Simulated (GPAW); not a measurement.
**Dielectric function and optical constants of B2W**

Aim: the dielectric function of B2W, and the optical constants that follow from it.

Program: GPAW 26.7.0. Level of theory: DFT, PBE, plane-wave PAW (GPAW data sets), scalar-relativistic, RPA, optical limit. Results are calculated unless marked as measured.

## Step 1: The structure

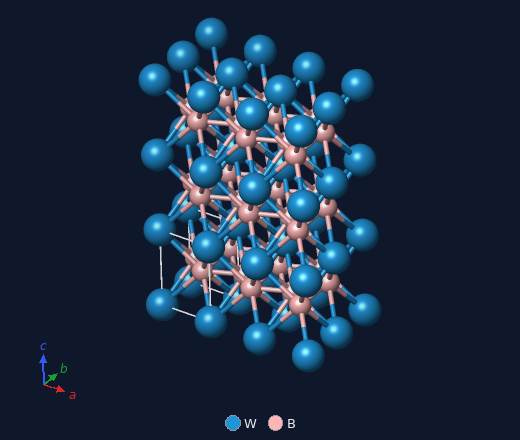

The starting structure, seen slightly off an axis (tungsten blue, boron pink). 3×2×3 cells are drawn. Some periodic images of atoms are drawn too.

Coordinates:

```cif
data_structure
_symmetry_space_group_name_H-M 'P6/mmm'
_symmetry_Int_Tables_number 191
_cell_length_a 3.0200
_cell_length_b 3.0200
_cell_length_c 3.0500
_cell_angle_alpha 90.000
_cell_angle_beta 90.000
_cell_angle_gamma 120.000
_cell_volume 24.09
loop_
_atom_site_label
_atom_site_type_symbol
_atom_site_symmetry_multiplicity
_atom_site_Wyckoff_symbol
_atom_site_fract_x
_atom_site_fract_y
_atom_site_fract_z
_atom_site_occupancy
W1 W 1 a 0.00000 0.00000 0.00000 1
B1 B 2 d 0.66667 0.33333 0.50000 1
```

## Step 2: Ground state

First the ground state: is it a metal or has it a gap?

This step: DFT, PBE, plane-wave PAW (GPAW data sets), scalar-relativistic, ground state (GPAW 26.7.0).

The input, gs.py:

```python
from ase import Atoms
from ase.dft.bandgap import bandgap
from gpaw import GPAW, PW, FermiDirac

atoms = Atoms(['W', 'B', 'B'],
              cell=[[3.019999999983, 0.000000000000, 0.000000000000],
                    [-1.509999999992, 2.615396719414, 0.000000000000],
                    [0.000000000000, 0.000000000000, 3.050000000000]],
              scaled_positions=[[0.000000000000, 0.000000000000, 0.000000000000],
                                [0.666666666667, 0.333333333333, 0.500000000000],
                                [0.333333333333, 0.666666666667, 0.500000000000]],
              pbc=[True, True, True])
atoms.calc = GPAW(mode=PW(400), xc='PBE', kpts={'size': (9, 9, 7), 'gamma': True},
                  occupations=FermiDirac(0.05), maxiter=150, txt='gs.txt')
print('energy (eV)', atoms.get_potential_energy())
print('Fermi level (eV)', atoms.calc.get_fermi_level())
print('valence electrons', atoms.calc.get_number_of_electrons())
print('gap (eV)', bandgap(atoms.calc, output=None)[0])
print('direct gap (eV)', bandgap(atoms.calc, direct=True, output=None)[0])
atoms.calc.write('gs.gpw')
```

Command:

```bash
> OMP_NUM_THREADS=1 python gs.py
```

Numbers of over 12 decimals in the logs are rounded to 6 here.

Output:

```text
__  _  _
 | _ |_)|_||  |
 |__||  | ||/\| - 26.7.0

Versions:
  Python: 3.12.14
  ASE:    3.29.0
  Numpy:  2.5.5
  Scipy:  1.18.1
  Libxc:  7.0.0

Input parameters:
  mode=PW(ecut=400.0),
  kpts=MonkhorstPack(size=(9, 9, 7), gamma=True),
  maxiter=150,
  occupations=Occupations(name='fermi-dirac', width=0.05, fixmagmom=False),
  xc=XC(name='PBE')

Diagonalizing LCAO Hamiltonian
Converting LCAO to pw mode

         B
            B

       W

Atoms  # Å, Bohr magnetons
|   | symbol |         x |        y |        z |    initial magnetic moments |
| 0 |      W |  0.000000 | 0.000000 | 0.000000 | ( 0.0000,  0.0000,  0.0000) |
| 1 |      B |  1.510000 | 0.871799 | 1.525000 | ( 0.0000,  0.0000,  0.0000) |
| 2 |      B | -0.000000 | 1.743598 | 1.525000 | ( 0.0000,  0.0000,  0.0000) |

Unit cell  # Å
| periodic |         x |        y |        z |  lengths |     angles |
|      yes |  3.020000 | 0.000000 | 0.000000 | 3.020000 |  90.000000 |
|      yes | -1.510000 | 2.615397 | 0.000000 | 3.020000 |  90.000000 |
|      yes |  0.000000 | 0.000000 | 3.050000 | 3.050000 | 120.000000 |

Number of symmetries: 24
Symmetry operations  # r_c * U_cc + t_c -> r_c
|    | kind |            matrix            |
|  0 |  σ   |  1, 1, 0,  0,-1, 0,  0, 0, 1 |
|  1 |  C2  |  1, 1, 0,  0,-1, 0,  0, 0,-1 |
|  2 |  C6  |  1, 1, 0, -1, 0, 0,  0, 0, 1 |
|  3 |  S6  |  1, 1, 0, -1, 0, 0,  0, 0,-1 |
|  4 |  E   |  1, 0, 0,  0, 1, 0,  0, 0, 1 |
|  5 |  σ   |  1, 0, 0,  0, 1, 0,  0, 0,-1 |
|  6 |  σ   |  1, 0, 0, -1,-1, 0,  0, 0, 1 |
|  7 |  C2  |  1, 0, 0, -1,-1, 0,  0, 0,-1 |
|  8 |  σ   |  0, 1, 0,  1, 0, 0,  0, 0, 1 |
|  9 |  C2  |  0, 1, 0,  1, 0, 0,  0, 0,-1 |
| 10 |  C3  |  0, 1, 0, -1,-1, 0,  0, 0, 1 |
| 11 |  S3  |  0, 1, 0, -1,-1, 0,  0, 0,-1 |
| 12 |  C6  |  0,-1, 0,  1, 1, 0,  0, 0, 1 |
| 13 |  S6  |  0,-1, 0,  1, 1, 0,  0, 0,-1 |
| 14 |  σ   |  0,-1, 0, -1, 0, 0,  0, 0, 1 |
| 15 |  C2  |  0,-1, 0, -1, 0, 0,  0, 0,-1 |
| 16 |  σ   | -1, 0, 0,  1, 1, 0,  0, 0, 1 |
| 17 |  C2  | -1, 0, 0,  1, 1, 0,  0, 0,-1 |
| 18 |  C2  | -1, 0, 0,  0,-1, 0,  0, 0, 1 |
| 19 |  i   | -1, 0, 0,  0,-1, 0,  0, 0,-1 |
| 20 |  C3  | -1,-1, 0,  1, 0, 0,  0, 0, 1 |
| 21 |  S3  | -1,-1, 0,  1, 0, 0,  0, 0,-1 |
| 22 |  σ   | -1,-1, 0,  0, 1, 0,  0, 0, 1 |
| 23 |  C2  | -1,-1, 0,  0, 1, 0,  0, 0,-1 |

BZ-sampling:
  Number of BZ points: 567
  Number of IBZ points: 48

  Monkhorst-Pack size: [9, 9, 7]
  Monkhorst-Pack shift: [0, 0, 0]

K-points  # in reciprocal-cell coordinates
|     |                                coordinates |     weight |
|   0 | (  0.00000000,   0.00000000,   0.00000000) | 0.00176367 |
|   1 | (  0.00000000,   0.00000000,   0.14285714) | 0.00352734 |
|   2 | (  0.00000000,   0.00000000,   0.28571429) | 0.00352734 |
|   3 | (  0.00000000,   0.00000000,   0.42857143) | 0.00352734 |
|   4 | (  0.11111111,   0.00000000,   0.00000000) | 0.01058201 |
|   5 | (  0.11111111,   0.00000000,   0.14285714) | 0.02116402 |
|   6 | (  0.11111111,   0.00000000,   0.28571429) | 0.02116402 |
|   7 | (  0.11111111,   0.00000000,   0.42857143) | 0.02116402 |
|   8 | (  0.22222222,  -0.11111111,   0.00000000) | 0.01058201 |
|   9 | (  0.22222222,  -0.11111111,   0.14285714) | 0.02116402 |
| ... |                                            |            |
|  47 | (  0.44444444,   0.44444444,   0.42857143) | 0.02116402 |

Plane wave coefficients: 453
Cutoff: 400.0 eV

Spin-components: 1 (collinear spins)
Bands:           16
Projectors:      16
Spin-degeneracy: 2
Datatype:        complex128

Parallelization:
  kpt:    1
  domain: 1
  band:   1

Density:
  Valence electrons: 20.0
  Components: 1
  Grid points: [14 14 15]
  Charge: 0.0  # |e|

Potential:
  Grid points: [14 14 15]

species:
  W:
    name:    Tungsten
    id:
    Z:       74.0
    valence: 14
    core:    60
    charge:  0.0  # [|e|]
    compensation charges:
      type: gauss
      rc: 0.40  # [Å]
      lmax: 2
    cutoffs:
      filter: 2.36  # [Å]
      core: 3.02  # [Å]
    projectors
    | kind |    occ | energy [eV] | rcut [Å] |
    |   5s |  2.000 |     -78.830 |    1.344 |
    |   6s |  2.000 |      -5.697 |    1.344 |
    |   5p |  6.000 |     -43.233 |    1.355 |
    |   6p |  0.000 |      -1.367 |    1.355 |
    |   5d |  4.000 |      -4.494 |    1.228 |
    |    d |        |      22.717 |    1.228 |

    Using partial waves for W as LCAO basis

  B:
    name:    Boron
    id:
    Z:       5.0
    valence: 3
    core:    2
    charge:  0.0  # [|e|]
    compensation charges:
      type: gauss
      rc: 0.20  # [Å]
      lmax: 2
    cutoffs:
      filter: 1.14  # [Å]
      core: 1.38  # [Å]
    projectors
    | kind |    occ | energy [eV] | rcut [Å] |
    |   2s |  2.000 |      -9.443 |    0.635 |
    |   2p |  1.000 |      -3.606 |    0.635 |
    |    s |        |      17.768 |    0.635 |
    |    p |        |      23.605 |    0.635 |
    |    d |        |       0.000 |    0.635 |

    Using partial waves for B as LCAO basis

Reference energy: -440110.650790  # eV

eigensolver:
  PPCG
  Converge bands: occupied
  niter=2

density mixing:
  MSR1-Mixer
  Pratt-step length: 0.05
  Maximum mixing coefficient: 0.75
  Old densities: 10
  SVD Regularization: 0.005
  Good broyden scale: 1.0
  Trust region scale: 1.0
  Backstep threshold: 4.0
  History deletion threshold: 6.0
  Fourier metric: weight=20.0, sigma=0.015

occupation numbers:
  Fermi-Dirac:
    width: 0.0500  # eV

poisson solver:
  ecut: 3200.0  # eV

xc functional:
  name: PBE with 2 nearest neighbor stencil

convergence criteria:
- Maximum [total energy] change in last 3 cyles: 0.0005 eV / valence electron
- Maximum integral of absolute [dens]ity change: 0.0001 electrons / valence electron
- Maximum integral of absolute [eigenst]ate change: 4e-08 eV^2 / valence electron
maximum number of iterations: 150

SCF iterations
|iter     |      energy | eigst |  dens |
|iter:   1||  -26.500073 | +0.28 |       |
|iter:   2||  -26.010224 | -1.98 | -0.94 |
|iter:   3||  -24.837956 | -0.67 | -1.01 |
|iter:   4||  -24.848508 | -2.81 | -1.82 |
|iter:   5||  -24.860283 | -3.50 | -2.09 |
|iter:   6||  -24.860502 | -5.27 | -3.06 |
|iter:   7||  -24.860524c| -6.04 | -3.58 |
|iter:   8||  -24.860524c| -8.05c| -4.49c|

Converged in 8 steps
SCF loop duration: 4.131 s (0.516 s/step)
Energy contributions relative to reference atoms: (reference = -440110.650790)

Energy contributions:
  Kinetic:          41.032619
  Coulomb:         -34.098143
  Zero:             -0.007270
  External:          0.000000
  Xc:              -31.783425
  Entropy:          -0.008610
  Spinorbit:         0.000000
  ----------------------------
  Free energy:     -24.864829
  Extrapolated:    -24.860524

dipole moment: (-5.593713, -9.688595, -11.298559)  # |e|*Ang

Fermi level: 17.236
Eigenvalues  # (at kpt = [0.000, 0.000, 0.000])
| band index |      eig [eV] | occ [0-2] |
|          0 |       -57.760 |     2.000 |
|          1 |       -22.381 |     2.000 |
|          2 |       -22.104 |     2.000 |
|          3 |       -22.104 |     2.000 |
|          4 |         0.411 |     2.000 |
|          5 |        10.898 |     2.000 |
|          6 |        10.898 |     2.000 |
|          7 |        11.000 |     2.000 |
|          8 |        13.418 |     2.000 |
|          9 |        17.589 |     0.002 |
|         10 |        17.589 |     0.002 |
|         11 |        20.556 |     0.000 |
|         12 |        20.556 |     0.000 |
|         13 |        20.656 |     0.000 |
|         14 |        20.656 |     0.000 |
|         15 |        20.886 |     0.000 |

No gap
No difference between direct/indirect transitions

--- standard output ---
energy (eV) -24.860524
Fermi level (eV) 17.235627
valence electrons 20.0
gap (eV) 0.0
direct gap (eV) 0.0
```

Wall time 6.1 s (1 thread of Intel Xeon Platinum 8488C (Sapphire Rapids), shared host); peak memory 0.13 GiB.

Numbers from this step:

| Property | Result |
| --- | --- |
| energy | -24.86 eV |
| Fermi energy | 17.24 eV |
| electrons | 20 |

There are states at the Fermi level within the smearing, so the occupations stay smeared and the carriers get a Drude term.

## Step 3: Bands for the response

The response needs many more empty bands than the density does.

This step: DFT, PBE, plane-wave PAW (GPAW data sets), scalar-relativistic, bands at fixed density (GPAW 26.7.0).

The input, nscf.py:

```python
from ase.dft.bandgap import bandgap
from gpaw import GPAW, FermiDirac

calc = GPAW('gs.gpw').fixed_density(kpts={'size': (18, 18, 18), 'gamma': True}, nbands=31, convergence={'bands': 25},
                                    occupations=FermiDirac(0.05), txt='nscf.txt')
print('gap (eV)', bandgap(calc, output=None)[0])
print('direct gap (eV)', bandgap(calc, direct=True, output=None)[0])
print('top band over the Fermi level (eV)', min(calc.get_eigenvalues(kpt=k)[24] for k in range(len(calc.get_ibz_k_points()))) - calc.get_fermi_level())
calc.write('full.gpw', mode='all')
```

Command:

```bash
> OMP_NUM_THREADS=1 python nscf.py
```

Output:

```text
Diagonalizing LCAO Hamiltonian
Converting LCAO to pw mode
convergence criteria:
- Maximum integral of absolute [eigenst]ate change: 4e-08 eV^2 / valence electron
maximum number of iterations: 150

SCF iterations
|iter     |      energy | eigst |  dens |
|iter:   1||             | +2.19 |       |
|iter:   2||             | +0.25 |       |
|iter:   3||             | -1.69 |       |
|iter:   4||             | -3.38 |       |
|iter:   5||             | -5.19 |       |
|iter:   6||             | -6.84 |       |
|iter:   7||             | -7.89c|       |
SCF steps: 7
  __  _  _
 | _ |_)|_||  |
 |__||  | ||/\| - 26.7.0

Versions:
  Python: 3.12.14
  ASE:    3.29.0
  Numpy:  2.5.5
  Scipy:  1.18.1
  Libxc:  7.0.0

Input parameters:
  mode=PW(ecut=400.0),
  convergence={'bands': 25},
  gpts=array([14, 14, 15]),
  kpts=MonkhorstPack(size=(18, 18, 18), gamma=True),
  maxiter=150,
  nbands=31,
  occupations=Occupations(name='fermi-dirac', width=0.05, fixmagmom=False),
  parallel={},
  xc=XC(name='PBE')

--- standard output ---
gap (eV) 0.0
direct gap (eV) 0.0
top band over the Fermi level (eV) 24.941572
```

Wall time 46 s (1 thread); peak memory 0.26 GiB.

## Step 4: Dielectric function, RPA

Transitions between filled and empty bands, summed over the zone, give the optical response, so mesh, band count and broadening shape it.

The induced potential is part of this response.

This step: DFT, PBE, plane-wave PAW (GPAW data sets), scalar-relativistic, RPA, optical limit (GPAW 26.7.0).

The input, df.py:

```python
from gpaw.response.df import DielectricFunction

df = DielectricFunction('full.gpw', frequencies={'type': 'nonlinear', 'domega0': 0.03, 'omega2': 8},
                        ecut=50,
                        eta=0.05,
                        nbands=25,
                        rate=0.05,
                        txt='df.txt')
for direction in ['x', 'z']:
    df.get_dielectric_function(xc='RPA', direction=direction, filename=f'df_{direction}.csv')
```

Command:

```bash
> OMP_NUM_THREADS=1 python df.py
```

Output:

```text
Using integrator: PointIntegrator
NonLinearFrequencyDescriptor(from 0.000 to 106.549 eV, 546 points)
Nonperiodic BCs:  [False False False]
Using integrator: PointIntegrator
NonLinearFrequencyDescriptor(from 0.000 to 106.549 eV, 546 points)
Nonperiodic BCs:  [False False False]
Using integrator: PointIntegrator

Calculating chi0 body with:
    Ground state adapter containing:
    Number of spins: 1
    Number of kpoints: 5832
    Number of irreducible kpoints: 370
    Number of completely occupied states: 9
    Number of partially occupied states: 13

    Linear response parametrization:
    q_c: [0.0, 0.0, 0.0]
    Number of frequency points: 546
    Planewave cutoff: 50.0
    Number of bands: 25
    Number of planewaves: 21
    Broadening (eta): 0.05

Integrating chi0 body.

Symmetries of q_c:
    Direct symmetries (Uq -> q): 24
    Indirect symmetries (TUq -> q): 0
In total 24 allowed symmetries.

370 groups of equivalent kpoints. 93.655693% reduction.

Integral kind: spectral function

Calculating chi0 optical extensions with:
    Ground state adapter containing:
    Number of spins: 1
    Number of kpoints: 5832
    Number of irreducible kpoints: 370
    Number of completely occupied states: 9
    Number of partially occupied states: 13

    Linear response parametrization:
    Number of frequency points: 546
    Planewave cutoff: 50.0
    Number of bands: 25
    Number of planewaves: 21
    Broadening (eta): 0.05
Integrating chi0 head and wings.

Symmetries of q_c:
    Direct symmetries (Uq -> q): 24
    Indirect symmetries (TUq -> q): 0
In total 24 allowed symmetries.

370 groups of equivalent kpoints. 93.655693% reduction.

Integral kind: spectral function wings

Calculating drude chi0 with:
    Number of frequency points:546
    Plasma frequency decay rate: 0.05 eV

    Ground state adapter containing:
    Number of spins: 1
    Number of kpoints: 5832
    Number of irreducible kpoints: 370
    Number of completely occupied states: 9
    Number of partially occupied states: 13

Symmetries of q_c:
    Direct symmetries (Uq -> q): 24
    Indirect symmetries (TUq -> q): 0
In total 24 allowed symmetries.

370 groups of equivalent kpoints. 93.655693% reduction.

Integral kind: intraband
Plasma frequency:
[[ 7.74-0.j  0.  -0.j  0.  +0.j]
 [ 0.  -0.j  7.74-0.j  0.  +0.j]
 [ 0.  +0.j  0.  +0.j 10.12+0.j]]
```

Run time: 14 s. Hardware: 1 thread; peak memory 0.24 GiB.

Some rows of df_x.csv (energy; Re and Im without local fields; Re and Im with them):

```text
0.000000, 24990.672151, -0.000000, 24989.125301, -0.000000
0.555532, -144.132860, 119.467447, -144.566363, 118.884519
1.143969, -37.782419, 38.004980, -37.879672, 37.994735
1.768324, -17.350561, 30.093930, -17.498284, 30.026122
2.431988, -15.475290, 19.432909, -15.571266, 19.174508
3.138794, -6.794456, 9.646345, -6.883076, 9.314343
3.893091, -5.100991, 4.697243, -5.128655, 4.677227
4.699832, -0.347503, 3.874325, -0.391480, 3.843728
5.564682, 3.646403, 3.006242, 3.620835, 3.001838
6.494155, 4.284695, 8.103381, 4.211753, 8.070334
7.495775, 4.124097, 9.464676, 4.063468, 9.414642
8.578281, 2.815979, 8.664432, 2.820177, 8.662161
9.751884, -0.333632, 8.478300, -0.358392, 8.465195
11.028587, -3.435475, 7.505374, -3.538189, 7.403154
12.422601, -3.334489, 4.595148, -3.342572, 4.554360
13.950874, -2.681323, 3.005970, -2.718125, 2.954960
15.633783, -2.207136, 2.064607, -2.211837, 2.040380
17.496047, -1.700919, 1.095083, -1.737696, 1.094200
19.567954, -0.848999, 0.824091, -0.911216, 0.833966
21.887015, -0.490455, 0.520768, -0.581572, 0.491952
24.500258, -0.220681, 0.409810, -0.269204, 0.372526
```

The Im ε has structure finer than the step of the table below, so its rows give means over 2 eV, whole bins alone (the curve runs from 0.305 to 24.8 eV). Peaks (eV: height): E ∥ x 0.7: 125; E ∥ z 1.4: 53.2, 1.8: 45.4, 2.2: 30.9.

Sum at mesh points, not converged in k. The Im ε by photon energy; means over each step:

```tsv
photon energy (eV)	E ∥ x	E ∥ z
2	25.1	31.3
4	5.86	6.67
6	5.37	5.92
8	9.77	6.91
10	8.91	6.31
12	5.35	6.54
14	2.87	2.70
16	1.76	1.44
18	1.01	0.973
20	0.755	0.677
22	0.496	0.554
```

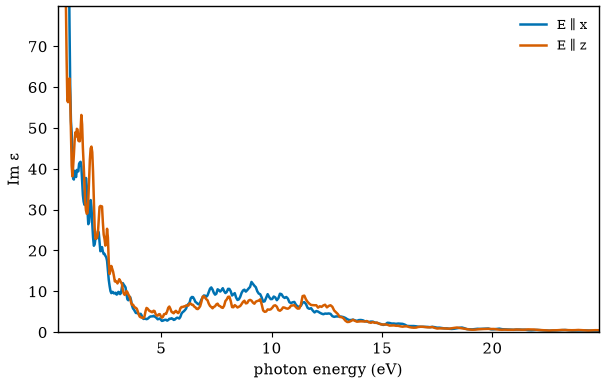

Im ε, plotted against photon energy. Below 1 eV the curve runs off the scale.

[end of part 1 of 2]

[Machine, clock and banner lines and Python warnings are left out of the logs.]

[Logs are printed without paths, hosts, clocks, repeated set-up lines and the standing remarks that a program may print on its own settings, such as how far it seeks lower states.]

[Hosts, paths, dates, database ids (printed as entryN), source tags and the programs' standing remarks are cut or masked in the printed files.]
